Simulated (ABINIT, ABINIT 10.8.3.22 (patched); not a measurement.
# Completion of the band sum in GW: MgO (Fm-3m)

Can a closure trick stand in for empty bands in GW on MgO (Fm-3m)?

Main program and level: ABINIT 10.8.3.22 (patched build); PBE and many-body steps on it, plane waves.

### 1. Starting point

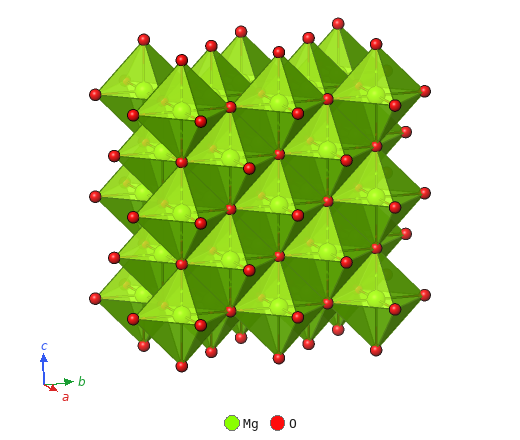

Start, viewed slightly off an axis; magnesium green, oxygen red. 1×2×2 cells are drawn. This picture shows the conventional cell, with its axes. Some periodic images of atoms are drawn too.

The cell and positions are those that the Materials Project relaxed with its own functionals (PBE, PBE+U or r2SCAN), kept fixed.

### 2. Empty states on the mesh, 4×4×4 mesh, 37 bands

This step: ABINIT 10.8.3.22 (patched build); DFT, PBE, plane waves, norm-conserving pseudopotentials.

The sums over transitions need many empty states on a uniform mesh; this step solves for them.

run.abi

```
acell 3*1.0 Angstrom
rprim 
  -0.000000000000 2.097001392700 2.097001392700
  2.097001392700 -0.000000000000 2.097001392700
  2.097001392700 2.097001392700 -0.000000000000
ntypat 2
znucl 12 8
natom 2
typat 1 2
xred 
  0.000000000000 0.000000000000 0.000000000000
  0.500000000000 0.500000000000 0.500000000000
pp_dirpath "pseudos"
pseudos "Mg.upf, O.upf"
ecut 38
ngkpt 4 4 4
nshiftk 1
shiftk 0 0 0
kptopt 1
chksymbreak 0
iscf -2
irdden 1
istwfk *1
nband 37
nbdbuf 4
tolwfr 1e-09
nstep 60
prtvol 0
indata_prefix "in"
outdata_prefix "out"
tmpdata_prefix "tmp"
```

Run with:

```bash
$ abinit run.abi > log
```

Numbers of over 12 decimals in the logs are rounded to 6 here.

The log of the run:

```text
.Version 10.8.3.22 of ABINIT. v10.8.2 released Aug 2026.

 Symmetries : space group Fm -3 m (#225); Bravais cF (face-center cubic)
[... echo of the input left out ...]
== DATASET  1 ==================================================================
-   mpi_nproc: 1, omp_nthreads: -1 (-1 if OMP is not activated)

--- !DatasetInfo
iteration_state: {dtset: 1, }
dimensions: {natom: 2, nkpt: 8, mband: 37, nsppol: 1, nspinor: 1, nspden: 1, mpw: 1411, }
cutoff_energies: {ecut:  38.0, pawecutdg:  -1.0, }
[...]
1.08114    1.08114    1.59906    1.59906    1.59906    1.62719    2.05588    2.05588
   2.05588    2.25286    2.25286    2.28687    2.28687    2.28687    2.43490    2.62740
   2.62740    2.86865    2.86878    2.86890    2.91451
 prteigrs : prtvol=0 or 1, do not print more k-points.

== END DATASET(S) ==============================================================
================================================================================

 -outvars: echo values of variables after computation  --------
            nband          37
             nkpt           8
          spgroup         225
 [... the other variables as echoed above ...]

 Calculation completed.
```

Elapsed: 6 s, on 1 MPI rank of Arm Neoverse V1, shared host; peak memory 0.06 GiB.

Numbers from this step:

```
gap                                                           : 4.895 eV
k of the valence top                                          : 0, 0, 0
k of the conduction bottom                                    : 0, 0, 0
least direct gap                                              : 4.895 eV
k points computed                                             : 8
lowest point of the top converged band, above the valence top : 60.2574 eV
```

On this mesh the gap is 4.895 eV.

The density comes from a self-consistent run that is not shown.

### 3. Screening, 4×4×4 mesh, 33 bands, screening to 152.4 eV

The RPA dielectric matrix is built and inverted for each q.

This step: RPA screening on PBE, plane waves, norm-conserving pseudopotentials.

Edit run.abi of step 2 so:

```diff
@@ -20,10 +20,11 @@
 chksymbreak 0
-iscf -2
-irdden 1
 istwfk *1
-nband 37
-nbdbuf 4
-tolwfr 1e-09
-nstep 60
-prtvol 0
+occopt 1
+irdwfk 1
+optdriver 3
+nband 33
+ecuteps 5.6
+inclvkb 2
+awtr 1
+symchi 1
 indata_prefix "in"
```

Run with:

```bash
$ abinit run.abi > log
```

The log of the run:

```text
.Version 10.8.3.22 of ABINIT. v10.8.2 released Aug 2026.

 Symmetries : space group Fm -3 m (#225); Bravais cF (face-center cubic)
[... echo of the input left out ...]
== DATASET  1 ==================================================================
-   mpi_nproc: 1, omp_nthreads: -1 (-1 if OMP is not activated)

--- !DatasetInfo
iteration_state: {dtset: 1, }
dimensions: {natom: 2, nkpt: 8, mband: 33, nsppol: 1, nspinor: 1, nspden: 1, mpw: 1411, }
cutoff_energies: {ecut:  38.0, pawecutdg:  -1.0, }
electrons: {nelect:   1.60000000E+01, charge:   0.00000000E+00, occopt:   1.00000000E+00, tsmear:   1.00000000E-02, }

 SCREENING: Calculation of the susceptibility and dielectric matrices

 Based on a program developped by R.W. Godby, V. Olevano, G. Onida, and L. Reining.
 Incorporated in ABINIT by V. Olevano, G.-M. Rignanese, and M. Torrent.
.Using double precision arithmetic ; gwpc =  8

[... cell and pseudopotentials left out ...]
--------------------------------------------------------------------------------

 ==== K-mesh for the wavefunctions ====
 Number of points in the irreducible wedge :     8
[... list of points left out ...]
 Together with 48 symmetry operations and time-reversal symmetry
 yields    64 points in the full Brillouin Zone.

 ==== Q-mesh for the screening function ====
 Number of points in the irreducible wedge :     8
[... list of points left out ...]
 Together with 48 symmetry operations and time-reversal symmetry
 yields    64 points in the full Brillouin Zone.

 setmesh: FFT mesh size selected  =    24x   24x   24
          total number of points  =        13824

 vcoul_init : cutoff-mode = AUXILIARY_FUNCTION
 q-points for optical limit:   1
     1)      0.000010    0.000020    0.000030

- screening: taking advantage of time-reversal symmetry
- Maximum band index for partially occupied states nbvw = 8
- Remaining bands to be divided among processors   nbcw = 25
- Number of bands treated by each node ~25

 Number of electrons calculated from density =   16.0000; Expected =   16.0000
 average of density, n =  0.128557
 r_s =    1.2291
 omega_plasma =   34.5863 [eV]

 calculating chi0 at frequencies [eV] :
  1    0.000000E+00    0.000000E+00
  2    0.000000E+00    3.458631E+01

--------------------------------------------------------------------------------
  q-point number  1        q = ( 0.000000, 0.000000, 0.000000) [r.l.u.]
--------------------------------------------------------------------------------
[... chi0 elements left out ...]
 For q-point:  0.000010 0.000020 0.000030
  dielectric constant =   3.1896
  dielectric constant without local fields =   3.3956

  Average fulfillment of the sum rule on Im[epsilon] for q-point    1 :     36.86  [%]
[... wings left out ...]
  q-point number  2        q = ( 0.250000, 0.000000, 0.000000) [r.l.u.]
--------------------------------------------------------------------------------
[... chi0 elements left out ...]
  Average fulfillment of the sum rule on Im[epsilon] for q-point    2 :     54.84  [%]

 [... 6 further q-points ...]
```

It took 7.8 s on 1 MPI rank; peak memory 0.12 GiB.

This step gave:

```yaml
eps_infinity_with_local_fields_on_this_mesh_along_the_program_s_q_direction: 3.190
the_same_without_local_fields: 3.396
plasma_frequency: 34.59 eV
plane_waves_in_the_screening_matrix: 65
```

Local fields lower ε∞ by 6 %. On a Γ-centred mesh this coarse the value itself is usually too large, while a short band sum pulls it down.

### 4. 33 bands

The self-energy is evaluated for the states that the input lists, and the levels follow from it, in one-shot runs by the linearised quasiparticle equation.

This step: G0W0 on PBE, plane waves, norm-conserving pseudopotentials.

Edit run.abi of step 3 so:

```diff
@@ -23,8 +23,15 @@
 irdwfk 1
-optdriver 3
+optdriver 4
 nband 33
+gwcalctyp 0
+ecutsigx 38
+symsigma 1
+nkptgw 1
+kptgw 
+  0.0000000000 0.0000000000 0.0000000000
+bdgw 
+  6 12
 ecuteps 5.6
-inclvkb 2
-awtr 1
-symchi 1
+irdscr 1
+ppmodel 1
 indata_prefix "in"
```

Run with:

```bash
$ abinit run.abi > log
```

The log of the run:

```text
.Version 10.8.3.22 of ABINIT. v10.8.2 released Aug 2026.

 Symmetries : space group Fm -3 m (#225); Bravais cF (face-center cubic)
[... echo of the input left out ...]
== DATASET  1 ==================================================================
-   mpi_nproc: 1, omp_nthreads: -1 (-1 if OMP is not activated)

--- !DatasetInfo
iteration_state: {dtset: 1, }
dimensions: {natom: 2, nkpt: 8, mband: 33, nsppol: 1, nspinor: 1, nspden: 1, mpw: 1411, }
cutoff_energies: {ecut:  38.0, pawecutdg:  -1.0, }
electrons: {nelect:   1.60000000E+01, charge:   0.00000000E+00, occopt:   1.00000000E+00, tsmear:   1.00000000E-02, }

 SIGMA: Calculation of the GW corrections

 Based on a program developped by R.W. Godby, V. Olevano, G. Onida, and L. Reining.
 Incorporated in ABINIT by V. Olevano, G.-M. Rignanese, and M. Torrent.
.Using double precision arithmetic ; gwpc =  8

[... cell and pseudopotentials left out ...]
--------------------------------------------------------------------------------

 ==== K-mesh for the wavefunctions ====
 Number of points in the irreducible wedge :     8
[... list of points left out ...]
 Together with 48 symmetry operations and time-reversal symmetry
 yields    64 points in the full Brillouin Zone.

 ==== Q-mesh for screening function ====
 Number of points in the irreducible wedge :     8
[... list of points left out ...]
 Together with 48 symmetry operations and time-reversal symmetry
 yields    64 points in the full Brillouin Zone.

 vcoul_init : cutoff-mode = AUXILIARY_FUNCTION
 q-points for optical limit:   1
     1)      0.000010    0.000020    0.000030
 setmesh: FFT mesh size selected  =    32x   32x   32
          total number of points  =        32768

 Number of electrons calculated from density =   16.0000; Expected =   16.0000
 average of density, n =  0.128557
 r_s =    1.2291
 omega_plasma =   34.5863 [eV]

 === KS Band Gaps ===
  >>>> For spin  1
   Minimum direct gap =   4.8948 [eV], located at k-point      :   0.0000  0.0000  0.0000
   Fundamental gap    =   4.8948 [eV], Top of valence bands at :   0.0000  0.0000  0.0000
                                       Bottom of conduction at :   0.0000  0.0000  0.0000
 SIGMA fundamental parameters:
 PLASMON POLE MODEL  1
 number of plane-waves for SigmaX                 1411
 number of plane-waves for SigmaC and W             65
 number of plane-waves for wavefunctions          1411
 number of bands                                    33
 number of independent spin polarizations            1
 number of spinorial components                      1
 number of k-points in IBZ                           8
 number of q-points in IBZ                           8
 number of symmetry operations                      48
 number of k-points in BZ                           64
 number of q-points in BZ                           64
 number of frequencies for dSigma/dE                 9
 frequency step for dSigma/dE [eV]                0.25
 number of omega for Sigma on real axis              0
 max omega for Sigma on real axis  [eV]           0.00
 zcut for avoiding poles [eV]                     0.10

 EPSILON^-1 parameters (SCR file):
 dimension of the eps^-1 matrix on file             65
 dimension of the eps^-1 matrix used                65
 number of plane-waves for wavefunctions          1411
 number of bands                                    33
 number of q-points in IBZ                           8
 number of frequencies                               2
 number of real frequencies                          1
 number of imag frequencies                          1

 matrix elements of self-energy operator (all in [eV])

 Perturbative Calculation

--- !SelfEnergy_ee
iteration_state: {dtset: 1, }
kpoint     : [   0.000,    0.000,    0.000, ]
spin       : 1
KS_gap     :    4.895
QP_gap     :    7.007
Delta_QP_KS:    2.112
data: !SigmaeeData |
     Band     E0 <VxcDFT>   SigX SigC(E0)      Z dSigC/dE  Sig(E)    E-E0       E
        6   4.841 -20.158 -25.612   4.366   0.810  -0.234 -21.040  -0.882   3.958
        7   4.841 -20.158 -25.612   4.366   0.810  -0.234 -21.040  -0.882   3.958
        8   4.841 -20.158 -25.612   4.366   0.810  -0.234 -21.040  -0.882   3.958
        9   9.736 -13.556  -8.781  -3.340   0.857  -0.167 -12.326   1.230  10.966
       10  20.877  -9.636  -3.703  -4.227   0.869  -0.151  -8.153   1.484  22.361
       11  20.877  -9.636  -3.703  -4.227   0.869  -0.151  -8.153   1.484  22.361
       12  20.877  -9.636  -3.703  -4.227   0.869  -0.151  -8.153   1.484  22.361

== END DATASET(S) ==============================================================
================================================================================

 -outvars: echo values of variables after computation  --------
           etotal      0.0000000000E+00
            nband          33
             nkpt           8
          spgroup         225
 [... the other variables as echoed above ...]

 Calculation completed.
```

The job ended after 2.5 s (1 MPI rank; peak memory 0.13 GiB).

This step gave:

```
G0W0 gap on the points computed              : 7.008 eV
starting gap on the mesh                     : 4.895 eV
k of the valence top                         : 0, 0, 0
k of the conduction bottom                   : 0, 0, 0
Z at the valence top                         : 0.81
Z at the conduction bottom                   : 0.857
least direct G0W0 gap on the computed points : 7.008 eV
```

The gap on the mesh goes from 4.89 eV to 7.01 eV, a correction of +2.11 eV.

### 5. Screening, 4×4×4 mesh, 16 bands, screening to 152.4 eV

This step: RPA screening on PBE, plane waves, norm-conserving pseudopotentials.

Edit run.abi of step 4 so:

```diff
@@ -23,15 +23,8 @@
 irdwfk 1
-optdriver 4
-nband 33
-gwcalctyp 0
-ecutsigx 38
-symsigma 1
-nkptgw 1
-kptgw 
-  0.0000000000 0.0000000000 0.0000000000
-bdgw 
-  6 12
+optdriver 3
+nband 16
 ecuteps 5.6
-irdscr 1
-ppmodel 1
+inclvkb 2
+awtr 1
+symchi 1
 indata_prefix "in"
```

Run with:

```bash
$ abinit run.abi > log
```

The log of the run:

```text
.Version 10.8.3.22 of ABINIT. v10.8.2 released Aug 2026.

 Symmetries : space group Fm -3 m (#225); Bravais cF (face-center cubic)
[... echo of the input left out ...]
== DATASET  1 ==================================================================
-   mpi_nproc: 1, omp_nthreads: -1 (-1 if OMP is not activated)

--- !DatasetInfo
iteration_state: {dtset: 1, }
dimensions: {natom: 2, nkpt: 8, mband: 16, nsppol: 1, nspinor: 1, nspden: 1, mpw: 1411, }
cutoff_energies: {ecut:  38.0, pawecutdg:  -1.0, }
electrons: {nelect:   1.60000000E+01, charge:   0.00000000E+00, occopt:   1.00000000E+00, tsmear:   1.00000000E-02, }

 SCREENING: Calculation of the susceptibility and dielectric matrices

 Based on a program developped by R.W. Godby, V. Olevano, G. Onida, and L. Reining.
 Incorporated in ABINIT by V. Olevano, G.-M. Rignanese, and M. Torrent.
.Using double precision arithmetic ; gwpc =  8

[... cell and pseudopotentials left out ...]
--------------------------------------------------------------------------------

 ==== K-mesh for the wavefunctions ====
 Number of points in the irreducible wedge :     8
[... list of points left out ...]
 Together with 48 symmetry operations and time-reversal symmetry
 yields    64 points in the full Brillouin Zone.

 ==== Q-mesh for the screening function ====
 Number of points in the irreducible wedge :     8
[... list of points left out ...]
 Together with 48 symmetry operations and time-reversal symmetry
 yields    64 points in the full Brillouin Zone.

 setmesh: FFT mesh size selected  =    24x   24x   24
          total number of points  =        13824

 vcoul_init : cutoff-mode = AUXILIARY_FUNCTION
 q-points for optical limit:   1
     1)      0.000010    0.000020    0.000030

- screening: taking advantage of time-reversal symmetry
- Maximum band index for partially occupied states nbvw = 8
- Remaining bands to be divided among processors   nbcw = 8
- Number of bands treated by each node ~8

 Number of electrons calculated from density =   16.0000; Expected =   16.0000
 average of density, n =  0.128557
 r_s =    1.2291
 omega_plasma =   34.5863 [eV]

 calculating chi0 at frequencies [eV] :
  1    0.000000E+00    0.000000E+00
  2    0.000000E+00    3.458631E+01

--------------------------------------------------------------------------------
  q-point number  1        q = ( 0.000000, 0.000000, 0.000000) [r.l.u.]
--------------------------------------------------------------------------------
[... chi0 elements left out ...]
 For q-point:  0.000010 0.000020 0.000030
  dielectric constant =   3.1323
  dielectric constant without local fields =   3.3008

  Average fulfillment of the sum rule on Im[epsilon] for q-point    1 :     11.18  [%]
[... wings left out ...]
  q-point number  2        q = ( 0.250000, 0.000000, 0.000000) [r.l.u.]
--------------------------------------------------------------------------------
[... chi0 elements left out ...]
  Average fulfillment of the sum rule on Im[epsilon] for q-point    2 :     30.65  [%]

 [... 6 further q-points ...]
```

Run time: 3.6 s. Hardware: 1 MPI rank; peak memory 0.09 GiB.

This step gave:

```yaml
eps_infinity_with_local_fields_on_this_mesh_along_the_program_s_q_direction: 3.132
the_same_without_local_fields: 3.301
plasma_frequency: 34.59 eV
plane_waves_in_the_screening_matrix: 65
```

### 6. 16 bands

This step: G0W0 on PBE, plane waves, norm-conserving pseudopotentials.

Edit run.abi of step 5 so:

```diff
@@ -23,8 +23,15 @@
 irdwfk 1
-optdriver 3
+optdriver 4
 nband 16
+gwcalctyp 0
+ecutsigx 38
+symsigma 1
+nkptgw 1
+kptgw 
+  0.0000000000 0.0000000000 0.0000000000
+bdgw 
+  6 12
 ecuteps 5.6
-inclvkb 2
-awtr 1
-symchi 1
+irdscr 1
+ppmodel 1
 indata_prefix "in"
```

Run with:

```bash
$ abinit run.abi > log
```

The log of the run:

```text
.Version 10.8.3.22 of ABINIT. v10.8.2 released Aug 2026.

 Symmetries : space group Fm -3 m (#225); Bravais cF (face-center cubic)
[... echo of the input left out ...]
== DATASET  1 ==================================================================
-   mpi_nproc: 1, omp_nthreads: -1 (-1 if OMP is not activated)

--- !DatasetInfo
iteration_state: {dtset: 1, }
dimensions: {natom: 2, nkpt: 8, mband: 16, nsppol: 1, nspinor: 1, nspden: 1, mpw: 1411, }
cutoff_energies: {ecut:  38.0, pawecutdg:  -1.0, }
electrons: {nelect:   1.60000000E+01, charge:   0.00000000E+00, occopt:   1.00000000E+00, tsmear:   1.00000000E-02, }

 SIGMA: Calculation of the GW corrections

 Based on a program developped by R.W. Godby, V. Olevano, G. Onida, and L. Reining.
 Incorporated in ABINIT by V. Olevano, G.-M. Rignanese, and M. Torrent.
.Using double precision arithmetic ; gwpc =  8

[... cell and pseudopotentials left out ...]
--------------------------------------------------------------------------------

 ==== K-mesh for the wavefunctions ====
 Number of points in the irreducible wedge :     8
[... list of points left out ...]
 Together with 48 symmetry operations and time-reversal symmetry
 yields    64 points in the full Brillouin Zone.

 ==== Q-mesh for screening function ====
 Number of points in the irreducible wedge :     8
[... list of points left out ...]
 Together with 48 symmetry operations and time-reversal symmetry
 yields    64 points in the full Brillouin Zone.

 vcoul_init : cutoff-mode = AUXILIARY_FUNCTION
 q-points for optical limit:   1
     1)      0.000010    0.000020    0.000030
 setmesh: FFT mesh size selected  =    32x   32x   32
          total number of points  =        32768

 Number of electrons calculated from density =   16.0000; Expected =   16.0000
[...]
number of q-points in BZ                           64
 number of frequencies for dSigma/dE                 9
 frequency step for dSigma/dE [eV]                0.25
 number of omega for Sigma on real axis              0
 max omega for Sigma on real axis  [eV]           0.00
 zcut for avoiding poles [eV]                     0.10

 EPSILON^-1 parameters (SCR file):
 dimension of the eps^-1 matrix on file             65
 dimension of the eps^-1 matrix used                65
 number of plane-waves for wavefunctions          1411
 number of bands                                    16
 number of q-points in IBZ                           8
 number of frequencies                               2
 number of real frequencies                          1
 number of imag frequencies                          1

 matrix elements of self-energy operator (all in [eV])

 Perturbative Calculation

--- !SelfEnergy_ee
iteration_state: {dtset: 1, }
kpoint     : [   0.000,    0.000,    0.000, ]
spin       : 1
KS_gap     :    4.895
QP_gap     :    7.174
Delta_QP_KS:    2.279
data: !SigmaeeData |
     Band     E0 <VxcDFT>   SigX SigC(E0)      Z dSigC/dE  Sig(E)    E-E0       E
        6   4.841 -20.158 -25.612   4.784   0.806  -0.241 -20.698  -0.540   4.301
        7   4.841 -20.158 -25.612   4.784   0.806  -0.241 -20.698  -0.540   4.301
        8   4.841 -20.158 -25.612   4.784   0.806  -0.241 -20.698  -0.540   4.301
        9   9.736 -13.556  -8.781  -2.743   0.855  -0.169 -11.818   1.739  11.474
       10  20.877  -9.636  -3.703  -3.267   0.868  -0.152  -7.322   2.315  23.191
       11  20.877  -9.636  -3.703  -3.267   0.868  -0.152  -7.322   2.315  23.191
       12  20.877  -9.636  -3.703  -3.267   0.868  -0.152  -7.322   2.315  23.191

== END DATASET(S) ==============================================================
================================================================================

 -outvars: echo values of variables after computation  --------
           etotal      0.0000000000E+00
            nband          16
             nkpt           8
          spgroup         225
 [... the other variables as echoed above ...]

 Calculation completed.
```

Run time: 2.1 s. Hardware: 1 MPI rank; peak memory 0.11 GiB.

Numbers from this step:

| Quantity | Value |
| --- | --- |
| G0W0 gap on the points computed | 7.173 eV |
| starting gap on the mesh | 4.895 eV |
| k of the valence top | 0, 0, 0 |
| k of the conduction bottom | 0, 0, 0 |
| Z at the valence top | 0.806 |
| Z at the conduction bottom | 0.855 |
| least direct G0W0 gap on the computed points | 7.173 eV |

Against G0W0 in ABINIT (4×4×4 mesh, 33 bands, screening to 152.4 eV, Godby-Needs plasmon pole), the gap moves by +0.165 eV.

(Part 1 of 2 ends here.)

[Paths, hosts, dates, memory and timing lines, banners, echoed tables and standing remarks are left out of the program output.]

[Logs are printed without paths, hosts, clocks, repeated set-up lines and the standing remarks that a program may print on its own settings, such as how far it seeks lower states.]

[Runs of the session that timed out or met a known fault of the program may be left out.]

[Hosts, paths, dates, database ids (printed as entryN), source tags and the programs' standing remarks are cut or masked in the printed files.]

[G0W0 gaps are taken among the corrected bands and points alone; a level outside them can change the order at an edge.]

[Where the unnamed code stands beside ABINIT at settings called matched, ABINIT's density can come from a denser mesh and the files from another edition; pairs whose starting gaps differed by over 0.03 eV were left out, so agreement reads better than it is.]
